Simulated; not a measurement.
# BNH₃ (quartet): correlated methods under varied settings

Aim: run BNH₃ (quartet) at one geometry under a spread of methods and options, and see what each costs and gives.

Computed with an electronic-structure code, Gaussian basis. Level: the settings change from run to run.

19 further runs of the same task are left out: 9 that didn't finish, 10 set aside as unsound or not needed. Runs told in other sessions of the task aren't counted.

### Step 1. What is computed

The geometry is a PBE0/def2-TZVP stationary point (not a proven minimum) of the parent state, kept for this charge and spin.

5 atoms, charge 0, spin multiplicity 4.

Atoms are counted from 1 here; the program's logs count them from 0.

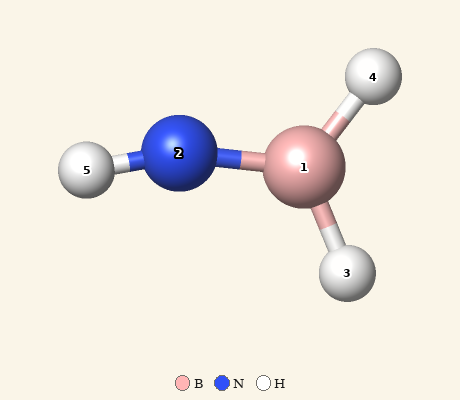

The structure; boron pink, nitrogen blue, hydrogen white; atoms are numbered from 1 in the order of the file.

### Step 2. MP2 on UHF/STO-3G

in.yaml

```yaml
crystal:
  periodic: [false, false, false]
  atoms:
    - {symbol: B, position_ang: [0.000000, 0.024631, 0.707241]}
    - {symbol: N, position_ang: [0.000000, -0.043245, -0.619792]}
    - {symbol: H, position_ang: [0.000000, 1.115161, 1.232352]}
    - {symbol: H, position_ang: [0.000000, -0.969115, 1.385961]}
    - {symbol: H, position_ang: [0.000000, 0.190722, -1.591212]}
basis:
  gaussian: {orbitals: STO-3G}
magnetization: {spin_polarized: true, initial_magnetization: 3}
correlation: {method: mp2, electrons: outside_noble_gas}
output: {forces: true}
```

Command:

```console
$ dft run in.yaml --threads 1 --pin off --events-out ev --progress --plain --max-ram 2393MiB
```

The program printed:

```text
Functional definition: HF
  name "HF"
  cite "Fock, Z. Phys. 61, 126 (1930) doi:10.1007/BF01340294"
  parent pbe
  exchange = exact_x
  correlation = 0
170 factors; integrals over basis functions are off by at most 5.8e-5 eV
mean field evaluation 1: about -2164.5379 eV, gradient 1.2e1 eV
mean field evaluation 2: about -2164.5893 eV, gradient 1.2e1 eV
mean field evaluation 4: about -2165.5224 eV, gradient 1.0e0 eV
mean field evaluation 8: about -2165.5473 eV, gradient 1.2e-2 eV
mean field -2165.54730553 eV, -79.5823956174 hartree, gradient 1.2e-6 eV, S^2 3.770964; 0 other end points of the search recorded, 0 dependent functions left out
2 core orbitals not correlated: weight in the atoms' cores, before any rotation towards them, 1.000 or more for the frozen orbitals, at most 0.000 for the correlated occupied ones
reference -2165.54730553 eV, -79.5823956174 hartree; 7, 4 occupied and 4, 7 virtual orbitals, 170 factors
second order -1.38545091 eV of doubles, -0.00000000 eV of singles
the calculation of the forces begins
Total energy: -2166.93275643 eV, -79.6333099992 hartree
Atom 0 at     0.000000     0.024631     0.707241 Å, force    -0.000000     0.787198    14.522729 eV/Å
Atom 1 at     0.000000    -0.043245    -0.619792 Å, force    -0.000000    -1.533045    -9.400275 eV/Å
Atom 2 at     0.000000     1.115161     1.232352 Å, force     0.000000    -1.003992    -0.858480 eV/Å
Atom 3 at     0.000000    -0.969115     1.385961 Å, force     0.000000     0.893616    -0.993314 eV/Å
Atom 4 at     0.000000     0.190722    -1.591212 Å, force     0.000000     0.856224    -3.270660 eV/Å
Dipole moment:    -0.000000     0.036725    -0.945090 e Å
```

It took 0.12 s on 1 thread of INTEL XEON PLATINUM 8581C at 2.10GHz, shared host.

From the report: ⟨S²⟩ of the determinant 3.771 (pure quartet: 3.75).

### Step 3. CCSD on ROHF/6-31G*

Changes to in.yaml since step 2:

```diff
@@ -9,5 +9,5 @@
 basis:
-  gaussian: {orbitals: STO-3G}
-magnetization: {spin_polarized: true, initial_magnetization: 3}
-correlation: {method: mp2, electrons: outside_noble_gas}
-output: {forces: true}
+  gaussian: {orbitals: "6-31G*"}
+magnetization: {spin_polarized: false, initial_magnetization: 3}
+correlation: {method: ccsd, electrons: outside_noble_gas}
+scf: {lower_state_search: off}
```

Same command.

The program printed (excerpt; [...] marks lines left out):

```text
Functional definition: HF
  name "HF"
  cite "Fock, Z. Phys. 61, 126 (1930) doi:10.1007/BF01340294"
  parent pbe
[...]
373 factors; integrals over basis functions are off by at most 1.2e-3 eV
[...]
mean field -2193.94023064 eV, -80.6258163700 hartree, gradient 3.5e-6 eV, S^2 3.750000; 0 other end points of the search recorded, 0 dependent functions left out
2 core orbitals not correlated: weight in the atoms' cores, before any rotation towards them, 1.000 or more for the frozen orbitals, at most 0.000 for the correlated occupied ones
reference -2193.94023064 eV, -80.6258163700 hartree; 7, 4 occupied and 27, 30 virtual orbitals, 373 factors
second order -5.09188212 eV of doubles, -0.21123494 eV of singles
cycle   1  -5.93496013 eV  change   -6.3e-1 eV  update   7.8e-2
[...]
cycle  11  -6.31749730 eV  change   -8.0e-6 eV  update   1.2e-5
Total energy: -2200.25772794 eV, -80.8579801135 hartree
Checks for a lower state left out: stability, starts, cluster_reference, orbital_swaps, neighbouring_geometries, increment
```

Run time: 0.42 s. Hardware: 1 thread of INTEL XEON PLATINUM 8581C at 2.10GHz, shared host.

From the report: correlation -6.3175 eV; T1 0.046; largest double amplitude 0.05.

### Step 4. MP2 on ROHF/cc-pVDZ

Changes to in.yaml since step 3:

```diff
@@ -9,5 +9,5 @@
 basis:
-  gaussian: {orbitals: "6-31G*"}
+  gaussian: {orbitals: cc-pVDZ}
 magnetization: {spin_polarized: false, initial_magnetization: 3}
-correlation: {method: ccsd, electrons: outside_noble_gas}
-scf: {lower_state_search: off}
+correlation: {method: mp2, electrons: all}
+scf: {lower_state_search: light}
```

Same command.

The program printed:

```text
Functional definition: HF
  name "HF"
  cite "Fock, Z. Phys. 61, 126 (1930) doi:10.1007/BF01340294"
  parent pbe
  exchange = exact_x
  correlation = 0
397 factors; integrals over basis functions are off by at most 1.1e-3 eV
mean field evaluation 1: about -2193.1351 eV, gradient 1.5e1 eV
mean field evaluation 2: about -2193.1354 eV, gradient 1.5e1 eV
mean field evaluation 4: about -2194.1658 eV, gradient 2.8e0 eV
mean field evaluation 8: about -2194.2891 eV, gradient 3.0e-1 eV
mean field evaluation 16: about -2188.5334 eV, gradient 1.1e0 eV
mean field evaluation 32: about -2191.8974 eV, gradient 1.3e-2 eV
mean field evaluation 64: about -2188.7240 eV, gradient 1.7e0 eV
mean field evaluation 96: about -2188.3951 eV, gradient 4.8e0 eV
mean field -2194.28986491 eV, -80.6386651922 hartree, gradient 4.2e-6 eV, S^2 3.750000; 9 other end points of the search recorded, 0 dependent functions left out
reference -2194.28986491 eV, -80.6386651922 hartree; 9, 6 occupied and 34, 37 virtual orbitals, 397 factors
second order -5.63576837 eV of doubles, -0.21107382 eV of singles
Total energy: -2200.13670710 eV, -80.8535326796 hartree
```

It took 0.75 s on 1 thread of INTEL XEON PLATINUM 8581C at 2.10GHz, shared host.

### Step 5. MRCISD+Q(relaxed)(3,6)/STO-3G

Changes to in.yaml since step 4:

```diff
@@ -9,5 +9,4 @@
 basis:
-  gaussian: {orbitals: cc-pVDZ}
+  gaussian: {orbitals: STO-3G, fitting: {mean_field: def2-universal-jkfit}}
 magnetization: {spin_polarized: false, initial_magnetization: 3}
-correlation: {method: mp2, electrons: all}
-scf: {lower_state_search: light}
+correlation: {method: fic_mrcisd_q_relaxed, electrons: outside_noble_gas, active_space: {window: {electrons: 3, orbitals: 6}}}
```

The command is unchanged.

The program printed (excerpt; [...] marks lines left out):

```text
Functional definition: HF
  name "HF"
  cite "Fock, Z. Phys. 61, 126 (1930) doi:10.1007/BF01340294"
  parent pbe
[...]
206 factors; integrals over basis functions are off by at most 4.4e-3 eV
[...]
mean field -2165.31722224 eV, -79.5739402126 hartree, gradient 2.6e-6 eV, S^2 3.750000; 0 other end points of the search recorded, 0 dependent functions left out
reference -2165.31722224 eV, -79.5739402126 hartree; 9, 6 occupied and 4, 7 virtual orbitals, 206 factors
state -2165.31724943 eV, -79.5739412116 hartree
contracted CI cycle   1: correlation 0.00000000 eV, 0.0000000000 hartree, residual 1.03e1 eV
contracted CI cycle   2: correlation -2.16684663 eV, -0.0796301448 hartree, residual 2.46e0 eV
contracted CI cycle   3: correlation -2.29046034 eV, -0.0841728648 hartree, residual 6.74e-1 eV
contracted CI cycle   4: correlation -2.30121479 eV, -0.0845680837 hartree, residual 2.17e-1 eV
contracted CI cycle   5: correlation -2.30280605 eV, -0.0846265614 hartree, residual 8.94e-2 eV
contracted CI cycle   6: correlation -2.30303820 eV, -0.0846350930 hartree, residual 2.88e-2 eV
contracted CI cycle   7: correlation -2.30305876 eV, -0.0846358483 hartree, residual 9.53e-3 eV
contracted CI cycle   8: correlation -2.30306102 eV, -0.0846359312 hartree, residual 3.26e-3 eV
contracted CI cycle   9: correlation -2.30306126 eV, -0.0846359403 hartree, residual 8.67e-4 eV
state -2165.31724943 eV, -79.5739412116 hartree; corrected -2167.76266126 eV, -79.6638084389 hartree
WARN: 3 active orbitals are nearly empty or full. The corrections depend on them more than the energy does, and are more stable in an active space without them
Total energy: -2167.76266126 eV, -79.6638084389 hartree
```

Run time: 0.69 s. Hardware: 1 thread of INTEL XEON PLATINUM 8581C at 2.10GHz, shared host.

From the report: 8 determinants; active occupations 1.00, 1.00, 1.00, 0.00, 0.00, 0.00. The report marks this result as in doubt.

### Step 6. BCCD on UHF/cc-pVDZ

in.yaml

```yaml
crystal:
  periodic: [false, false, false]
  atoms:
    - {symbol: B, position_ang: [0.000000, 0.024631, 0.707241]}
    - {symbol: N, position_ang: [0.000000, -0.043245, -0.619792]}
    - {symbol: H, position_ang: [0.000000, 1.115161, 1.232352]}
    - {symbol: H, position_ang: [0.000000, -0.969115, 1.385961]}
    - {symbol: H, position_ang: [0.000000, 0.190722, -1.591212]}
basis:
  gaussian: {orbitals: cc-pVDZ, point_charges: [{charge: 1.00, position_ang: [3.948, 0.121, 0.304]}]}
magnetization: {spin_polarized: true, initial_magnetization: 3}
correlation: {method: bccd, electrons: valence}
```

Launched as before.

The program printed (excerpt; [...] marks lines left out):

```text
Functional definition: HF
  name "HF"
  cite "Fock, Z. Phys. 61, 126 (1930) doi:10.1007/BF01340294"
  parent pbe
[...]
397 factors; integrals over basis functions are off by at most 1.1e-3 eV
[...]
mean field -2194.93780758 eV, -80.6624766465 hartree, gradient 4.7e-6 eV, S^2 3.778872; 2 other end points of the search recorded, 0 dependent functions left out
determinant -2194.93780758 eV, -80.6624766465 hartree, with singles and doubles -2201.35945991 eV, -80.8984680165 hartree
determinant -2192.58973704 eV, -80.5761866454 hartree, with singles and doubles -2199.21412506 eV, -80.8196284152 hartree
determinant -2192.43017365 eV, -80.5703227992 hartree, with singles and doubles -2198.46081942 eV, -80.7919449433 hartree
2 core orbitals not correlated: weight in the atoms' cores, before any rotation towards them, 1.000 or more for the frozen orbitals, at most 0.000 for the correlated occupied ones
reference -2194.93780758 eV, -80.6624766465 hartree; 7, 4 occupied and 34, 37 virtual orbitals, 397 factors
second order -5.37522835 eV of doubles, -0.00000000 eV of singles
cycle   1  -6.41731611 eV  change    4.3e-3 eV  update   1.4e-2
[...]
cycle  10  -6.41349457 eV  change   -2.1e-6 eV  update   9.9e-6
Total energy: -2201.35130215 eV, -80.8981682245 hartree
```

Wall time 1.5 s (1 thread of INTEL XEON PLATINUM 8581C at 2.10GHz, shared host).

From the report: ⟨S²⟩ of the determinant 3.779 (pure quartet: 3.75); correlation -6.4135 eV; largest double amplitude 0.04.

### Step 7. BCCD/cc-pVDZ

Changes to in.yaml since step 6:

```diff
@@ -9,4 +9,5 @@
 basis:
-  gaussian: {orbitals: cc-pVDZ, point_charges: [{charge: 1.00, position_ang: [3.948, 0.121, 0.304]}]}
+  gaussian: {orbitals: cc-pVDZ}
 magnetization: {spin_polarized: true, initial_magnetization: 3}
-correlation: {method: bccd, electrons: valence}
+hamiltonian: {xc: {name: PBE0}}
+correlation: {method: bccd, electrons: outside_noble_gas}
```

Launched as before.

The program printed (excerpt; [...] marks lines left out):

```text
Functional definition: PBE0
  name "PBE0"
  cite "Adamo & Barone, J. Chem. Phys. 110, 6158 (1999) doi:10.1063/1.478522"
  cite "Perdew, Burke & Ernzerhof, Phys. Rev. Lett. 77, 3865 (1996) doi:10.1103/PhysRevLett.77.3865"
  parent pbe
[...]
397 factors; integrals over basis functions are off by at most 1.1e-3 eV
[...]
mean field -2205.14466906 eV, -81.0375718873 hartree, gradient 5.1e-6 eV, S^2 3.760412; 0 other end points of the search recorded, 0 dependent functions left out
2 core orbitals not correlated: weight in the atoms' cores, before any rotation towards them, 1.000 or more for the frozen orbitals, at most 0.000 for the correlated occupied ones
reference -2194.23628555 eV, -80.6366961872 hartree; 7, 4 occupied and 34, 37 virtual orbitals, 397 factors
second order -5.87548753 eV of doubles, -0.16145807 eV of singles
cycle   1  -6.56806682 eV  change   -5.3e-1 eV  update   5.3e-2
[...]
cycle  11  -6.80048289 eV  change    5.2e-6 eV  update   1.1e-5
Total energy: -2201.03676844 eV, -80.8866093240 hartree
```

Run time: 1.3 s. Hardware: 1 thread of INTEL XEON PLATINUM 8581C at 2.10GHz, shared host.

From the report: ⟨S²⟩ of the determinant 3.760 (pure quartet: 3.75); correlation -6.8005 eV; largest double amplitude 0.04.

### Step 8. BCCD(T) on UHF/STO-3G

Changes to in.yaml since step 7:

```diff
@@ -9,5 +9,4 @@
 basis:
-  gaussian: {orbitals: cc-pVDZ}
+  gaussian: {orbitals: STO-3G}
 magnetization: {spin_polarized: true, initial_magnetization: 3}
-hamiltonian: {xc: {name: PBE0}}
-correlation: {method: bccd, electrons: outside_noble_gas}
+correlation: {method: bccd_t, electrons: valence}
```

The command is unchanged.

The program printed (excerpt; [...] marks lines left out):

```text
Functional definition: HF
  name "HF"
  cite "Fock, Z. Phys. 61, 126 (1930) doi:10.1007/BF01340294"
  parent pbe
[...]
170 factors; integrals over basis functions are off by at most 5.8e-5 eV
[...]
mean field -2165.54730553 eV, -79.5823956174 hartree, gradient 1.2e-6 eV, S^2 3.770964; 0 other end points of the search recorded, 0 dependent functions left out
2 core orbitals not correlated: weight in the atoms' cores, before any rotation towards them, 1.000 or more for the frozen orbitals, at most 0.000 for the correlated occupied ones
reference -2165.54730553 eV, -79.5823956174 hartree; 7, 4 occupied and 4, 7 virtual orbitals, 170 factors
second order -1.38545091 eV of doubles, -0.00000000 eV of singles
cycle   1  -1.82897454 eV  change   -4.4e-1 eV  update   5.6e-2
[...]
cycle  11  -2.16627180 eV  change   -8.8e-6 eV  update   4.8e-6
perturbative correction -0.01813657 eV, -0.0006665066 hartree
Total energy: -2167.73171389 eV, -79.6626711443 hartree
```

Wall time 0.15 s (1 thread of INTEL XEON PLATINUM 8581C at 2.10GHz, shared host).

From the report: ⟨S²⟩ of the determinant 3.771 (pure quartet: 3.75); correlation -2.1844 eV; largest double amplitude 0.06.

### Step 9. CCSD(T) on ROHF/def2-SVP

Changes to in.yaml since step 8:

```diff
@@ -9,4 +9,4 @@
 basis:
-  gaussian: {orbitals: STO-3G}
-magnetization: {spin_polarized: true, initial_magnetization: 3}
-correlation: {method: bccd_t, electrons: valence}
+  gaussian: {orbitals: def2-SVP, fitting: {mean_field: def2-universal-jkfit}}
+magnetization: {spin_polarized: false, initial_magnetization: 3}
+correlation: {method: ccsd_t, electrons: all}
```

Launched as before.

The program printed (excerpt; [...] marks lines left out):

```text
Functional definition: HF
  name "HF"
  cite "Fock, Z. Phys. 61, 126 (1930) doi:10.1007/BF01340294"
  parent pbe
[...]
206 factors; integrals over basis functions are off by at most 2.6e-1 eV
[...]
mean field -2192.42698540 eV, -80.5702056329 hartree, gradient 1.6e-6 eV, S^2 3.750000; 14 other end points of the search recorded, 0 dependent functions left out
determinant -2192.42698540 eV, -80.5702056329 hartree, with singles and doubles -2199.33824150 eV, -80.8241896100 hartree
determinant -2190.60403250 eV, -80.5032133498 hartree, with singles and doubles -2196.98747725 eV, -80.7378006173 hartree
determinant -2190.11282880 eV, -80.4851619466 hartree, with singles and doubles -2197.06118672 eV, -80.7405093905 hartree
determinant -2190.11054809 eV, -80.4850781319 hartree, with singles and doubles -2197.06217065 eV, -80.7405455493 hartree
determinant -2190.04880172 eV, -80.4828089947 hartree, with singles and doubles -2197.09736365 eV, -80.7418388680 hartree
determinant -2186.80121901 eV, -80.3634625316 hartree, with singles and doubles -2194.07021655 eV, -80.6305932639 hartree
determinant -2186.79431905 eV, -80.3632089627 hartree, with singles and doubles -2194.06730476 eV, -80.6304862577 hartree
reference -2192.42698540 eV, -80.5702056329 hartree; 9, 6 occupied and 34, 37 virtual orbitals, 206 factors
second order -5.68336813 eV of doubles, -0.21396381 eV of singles
cycle   1  -6.91102847 eV  change    2.3e-4 eV  update   9.2e-4
[...]
cycle   7  -6.91132416 eV  change   -2.0e-6 eV  update   6.7e-6
perturbative correction -0.15957218 eV, -0.0058641694 hartree
Total energy: -2199.49788174 eV, -80.8300562806 hartree
```

It took 3.3 s on 1 thread of INTEL XEON PLATINUM 8581C at 2.10GHz, shared host.

From the report: correlation -7.0709 eV; T1 0.037; largest double amplitude 0.04.

### Step 10. CCSD(T) on ROHF/cc-pVDZ

Changes to in.yaml since step 9:

```diff
@@ -9,4 +9,5 @@
 basis:
-  gaussian: {orbitals: def2-SVP, fitting: {mean_field: def2-universal-jkfit}}
+  gaussian: {orbitals: cc-pVDZ}
 magnetization: {spin_polarized: false, initial_magnetization: 3}
-correlation: {method: ccsd_t, electrons: all}
+correlation: {method: ccsd_t, electrons: valence}
+scf: {omitted_lower_state_checks: [cluster_reference]}
```

Launched as before.

The program printed (excerpt; [...] marks lines left out):

```text
Functional definition: HF
  name "HF"
  cite "Fock, Z. Phys. 61, 126 (1930) doi:10.1007/BF01340294"
  parent pbe
[...]
397 factors; integrals over basis functions are off by at most 1.1e-3 eV
[...]
mean field -2194.28986491 eV, -80.6386651922 hartree, gradient 4.2e-6 eV, S^2 3.750000; 9 other end points of the search recorded, 0 dependent functions left out
2 core orbitals not correlated: weight in the atoms' cores, before any rotation towards them, 1.000 or more for the frozen orbitals, at most 0.000 for the correlated occupied ones
reference -2194.28986491 eV, -80.6386651922 hartree; 7, 4 occupied and 34, 37 virtual orbitals, 397 factors
second order -5.51457523 eV of doubles, -0.20889292 eV of singles
cycle   1  -6.41806946 eV  change   -6.9e-1 eV  update   7.5e-2
[...]
cycle  11  -6.77357676 eV  change   -7.4e-6 eV  update   1.2e-5
perturbative correction -0.15608176 eV, -0.0057358988 hartree
Total energy: -2201.21952342 eV, -80.8933254456 hartree
Checks for a lower state left out: cluster_reference
```

Run time: 1.3 s. Hardware: 1 thread of INTEL XEON PLATINUM 8581C at 2.10GHz, shared host.

From the report: correlation -6.9297 eV; T1 0.043; largest double amplitude 0.04.

### Step 11. All runs side by side

Where basis and cores are those of an earlier UCCSDT(Q)/cc-pVDZ run (-2201.2559 eV), and the records show the same count of frozen orbitals and kind of state, the miss against it is given; a blank cell means that this couldn't be shown. † marks a result that the program doubts.

```csv
level,correlated,functions,energy (eV),from UCCSDT(Q) (meV),time
MP2 on UHF/STO-3G,outside noble gas,13,-2166.9328,,0.12 s
CCSD on ROHF/6-31G*,outside noble gas,36,-2200.2577,,0.42 s
MP2 on ROHF/cc-pVDZ,all,43,-2200.1367,,0.75 s
"MRCISD+Q(relaxed)(3,6)/STO-3G †",outside noble gas,13,-2167.7627,,0.69 s
BCCD on UHF/cc-pVDZ (beside a point charge),valence,43,-2201.3513,,1.5 s
BCCD/cc-pVDZ (on PBE0 orbitals),outside noble gas,43,-2201.0368,219.2,1.3 s
BCCD(T) on UHF/STO-3G,valence,13,-2167.7317,,0.15 s
CCSD(T) on ROHF/def2-SVP,all,43,-2199.4979,,3.3 s
CCSD(T) on ROHF/cc-pVDZ,valence,43,-2201.2195,36.4,1.3 s
```

### Step 12. What came out

```
quantity                            value
    runs                                9
quickest        MP2 on UHF/STO-3G, 0.12 s
 slowest  CCSD(T) on ROHF/def2-SVP, 3.3 s
```

What this shows: Total energies in different bases, with other cores or another treatment of relativity can't be set against each other. CCSD(T) on ROHF/def2-SVP took 27 times as long as MP2 on UHF/STO-3G; the jobs differ in more than the method. Among the correlated runs with a miss given, it spans +36 to +219 meV. Cores frozen from Kohn-Sham orbitals shift the total energy.

Hardware used for the timed runs behind this: one thread of Intel Xeon Platinum 8581C. The machines were shared, and the program was a development build.
